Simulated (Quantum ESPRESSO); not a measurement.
# How the functional moves the magnetism of CaCo2As2, part 3 of 3

Two starts of CaCo2As2 are run at each rung of the functional.

Quantum ESPRESSO 7.5; LDA; plane waves with GBRV 1.5 LDA potentials, no spin-orbit coupling (settings of the first rung).

So far, largest spin moment in the atom's sphere (μB): step 2 (rung 1, start ferro ++, LDA GBRV, Quantum ESPRESSO) 0.552; step 6 (rung 3, start ferro ++, PBE GBRV, Quantum ESPRESSO) 0.663; step 8 (rung 4, start ferro ++, GBRV PBE, Quantum ESPRESSO) 0.652; step 10 (rung 5, start ferro ++, revPBE GBRV PBE, Quantum ESPRESSO) 0.670; step 12 (rung 6, start ferro ++, RPBE GBRV PBE, Quantum ESPRESSO) 0.672.

## 13. Rung 6, start antiferro +-

Level of this step: RPBE; plane waves with GBRV 1.5 PBE potentials, no spin-orbit coupling (Quantum ESPRESSO).

File pw.in:

```
&CONTROL
  calculation = 'scf'
  prefix = 'pwscf'
  outdir = './tmp'
  pseudo_dir = './pseudo'
  disk_io = 'nowf'
/
&SYSTEM
  ibrav = 0
  celldm(1) = 8
  nat = 5
  ntyp = 4
  ecutwfc = 40
  ecutrho = 280
  nbnd = 37
  input_dft = 'rpbe'
  occupations = 'smearing'
  smearing = 'fd'
  degauss = 0.00734986
  nspin = 2
  starting_magnetization(1) = 0
  starting_magnetization(2) = 0.1176
  starting_magnetization(3) = -0.1176
  starting_magnetization(4) = 0
/
&ELECTRONS
  conv_thr = 1d-08
  electron_maxstep = 150
  mixing_beta = 0.3
/
ATOMIC_SPECIES
Ca     40.0780 ca_pbe_v1.uspp.F.UPF
Co1    58.9332 co_pbe_v1.2.uspp.F.UPF
Co2    58.9332 co_pbe_v1.2.uspp.F.UPF
As     74.9216 as_pbe_v1.uspp.F.UPF
CELL_PARAMETERS alat
  -0.4734617648169    0.4734617648169    1.1921829531093
   0.4734617648169   -0.4734617648169    1.1921829531093
   0.4734617648169    0.4734617648169   -1.1921829531093
ATOMIC_POSITIONS crystal
Ca      0.0000000000    0.0000000000    0.0000000000
Co1     0.7500000000    0.2500000000    0.5000000000
Co2     0.2500000000    0.7500000000    0.5000000000
As      0.3634838400    0.3634838400    0.0000000000
As      0.6365161600    0.6365161600    0.0000000000
K_POINTS automatic
10 10 10 0 0 0
```

Run with:

```console
OMP_NUM_THREADS=1 mpirun -n 4 pw.x -nk 4 -in pw.in > pw.out
```

The program printed:

```text
     [... lines left out ...]
Program PWSCF v.7.5 starts
     [... lines left out ...]
     number of atoms/cell      =            5
     [... lines left out ...]
     number of electrons       =        54.00
     number of Kohn-Sham states=           37
     kinetic-energy cutoff     =      40.0000  Ry
     charge density cutoff     =     280.0000  Ry
     scf convergence threshold =      1.0E-08
     [... lines left out ...]
      8 Sym. Ops. (no inversion) found
     [... lines left out ...]
     number of k points=   102  Fermi-Dirac smearing, width (Ry)=  0.0073
     [... lines left out ...]
     iteration # 25     ecut=    40.00 Ry     beta= 0.30
     [... lines left out ...]
     Magnetic moment per site  (integrated on atomic sphere of radius R)
     atom   1 (R=0.307)  charge=  8.5642  magn= -0.0000
     atom   2 (R=0.225)  charge= 15.2921  magn= -0.0004
     atom   3 (R=0.225)  charge= 15.2921  magn=  0.0004
     atom   4 (R=0.225)  charge=  2.3809  magn= -0.0000
     atom   5 (R=0.225)  charge=  2.3809  magn= -0.0000
     [... lines left out ...]
     the Fermi energy is    12.3470 ev
!    total energy              =    -752.95719337 Ry
     estimated scf accuracy    <          3.9E-09 Ry
     smearing contrib. (-TS)   =      -0.01263321 Ry
     [... lines left out ...]
     total magnetization       =    -0.00 Bohr mag/cell
     absolute magnetization    =     0.00 Bohr mag/cell
     convergence has been achieved in  25 iterations
```

Elapsed: 4 min, on 4 MPI ranks of Intel Xeon Platinum 8375C at 2.90GHz (Ice Lake), shared host; peak memory 0.83 GiB; 16 min of CPU time.

Read from the output:

```yaml
magnetization: 0 μB
final_state: non-magnetic
largest_moment: 0 μB
```

## 14. An input with a fault

As a test, an input with a fault in it is run.

File pw.in:

```
&CONTROL
  calculation = 'scf'
  prefix = 'pwscf'
  outdir = './tmp'
  pseudo_dir = './pseudo'
  disk_io = 'nowf'
/
&SYSTEM
  ibrav = 0
  nat = 5
  ntyp = 3
  ecutwfc = 40
  ecutrho = 280
  nbnd = 39
  occupations = 'smearing'
  smearing = 'fd'
  degauss = 0.5
  nspin = 2
  starting_magnetization(1) = 0
  starting_magnetization(2) = 0.1176
  starting_magnetization(3) = 0
/
&ELECTRONS
  conv_thr = 1d-08
  electron_maxstep = 60
  mixing_beta = 0.3
/
ATOMIC_SPECIES
Ca     40.0780 ca_pbesol_v1.uspp.F.UPF
Co     58.9332 co_pbesol_v1.2.uspp.F.UPF
As     74.9216 as_pbesol_v1.uspp.F.UPF
CELL_PARAMETERS angstrom
  -2.0043614094    2.0043614094    5.0470084001
   2.0043614094   -2.0043614094    5.0470084001
   2.0043614094    2.0043614094   -5.0470084001
ATOMIC_POSITIONS crystal
Ca      0.0000000000    0.0000000000    0.0000000000
Co      0.7500000000    0.2500000000    0.5000000000
Co      0.2500000000    0.7500000000    0.5000000000
As      0.3634838400    0.3634838400    0.0000000000
As      0.6365161600    0.6365161600    0.0000000000
K_POINTS automatic
10 10 10 0 0 0
```

The program printed:

```text
     [... lines left out ...]
Program PWSCF v.7.5 starts
     [... lines left out ...]
     number of atoms/cell      =            5
     [... lines left out ...]
     number of electrons       =        54.00
     number of Kohn-Sham states=           39
     kinetic-energy cutoff     =      40.0000  Ry
     charge density cutoff     =     280.0000  Ry
     scf convergence threshold =      1.0E-08
     [... lines left out ...]
     16 Sym. Ops., with inversion, found
     [... lines left out ...]
     number of k points=   102  Fermi-Dirac smearing, width (Ry)=  0.5000
     [... lines left out ...]
     iteration # 11     ecut=    40.00 Ry     beta= 0.30
     [... lines left out ...]
[key lines of the parts left out:]
total energy              =    -763.20474685 Ry
total magnetization       =    -0.00 Bohr mag/cell
```

Wall time 2 min (4 MPI ranks); peak memory 0.83 GiB.

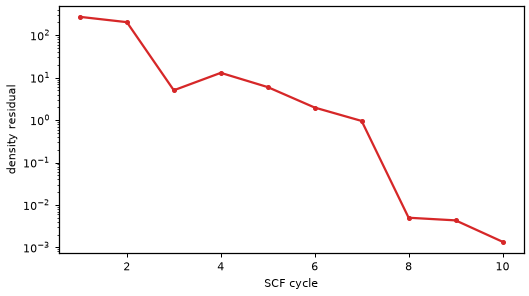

Residual by cycle in this run.

The run was cut off at its time limit.

After 10 cycles the residual stands at 0.0014.

The fault put into the input: a smearing width of 0.5 Ry, which is 6.8 eV.

## 15. The rungs together

Ladder, by row:

| rung | functional | potentials | state from the first start | state from the second start | second less first (meV a seeded atom) | moment, first (μB) | moment, second (μB) | CPU time (s) |
| --- | --- | --- | --- | --- | --- | --- | --- | --- |
| 1 | LDA | GBRV 1.5 LDA | ferromagnetic | non-magnetic | 9.741 | 0.5521 | 5.43e-4 | 2251 |
| 2 | PBEsol | GBRV 1.5 PBEsol | ferromagnetic | non-magnetic | 22.1 | 0.6459 | 8.05e-4 | 1605 |
| 3 | PBE | GBRV 1.5 PBE | ferromagnetic | non-magnetic | 27.46 | 0.6633 | 6.11e-4 | 1824 |
| 4 | WC | GBRV 1.5 PBE | ferromagnetic | non-magnetic | 24.39 | 0.6517 | 0 | 2342 |
| 5 | revPBE | GBRV 1.5 PBE | ferromagnetic | non-magnetic | 29.09 | 0.6696 | 5.73e-4 | 3131 |
| 6 | RPBE | GBRV 1.5 PBE | ferromagnetic | non-magnetic | 29.72 | 0.6719 | 0 | 2024 |

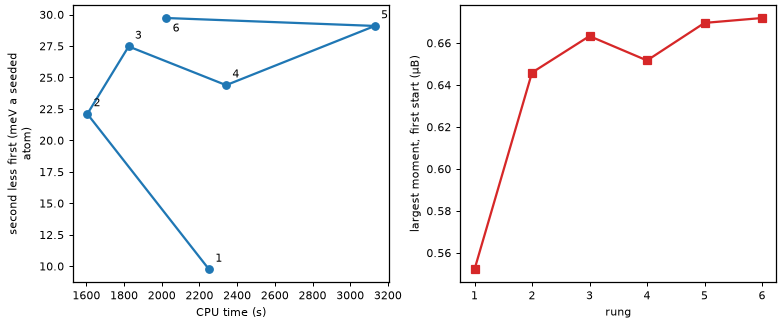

Result against cost, rungs numbered as in the table, and the moment by rung.

## 16. Summary of results

```json
{
  "range of the largest moment, first start": "0.552 to 0.672 μB; second start 0 to 8.1e-4 μB",
  "range of CPU time": "27 min to 52 min",
  "range of the energy difference": "9.74 to 29.7 meV a seeded atom"
}
```

For the first start the functionals give moments from 0.552 to 0.672 μB; all use the same cell, so differences in their own lattice constants don't enter. Rungs 4, 5 and 6 use pseudopotentials made with another functional. Energies are free energies at an electronic temperature of 1160 K, which lowers moments and differences where the moments are itinerant.

[Logs and program files are shortened in this print: banners, set-up blocks, solver, clock and traceback lines can be left out without a mark of their own.]

[Logs are printed without paths, hosts, clocks, repeated set-up lines and the standing remarks that a program may print on its own settings, such as how far it seeks lower states.]

[Hosts, paths, dates, database ids (printed as entryN), source tags and the programs' standing remarks are cut or masked in the printed files.]

[Where a cell is said to come from a database of computed structures, the database is the Materials Project.]
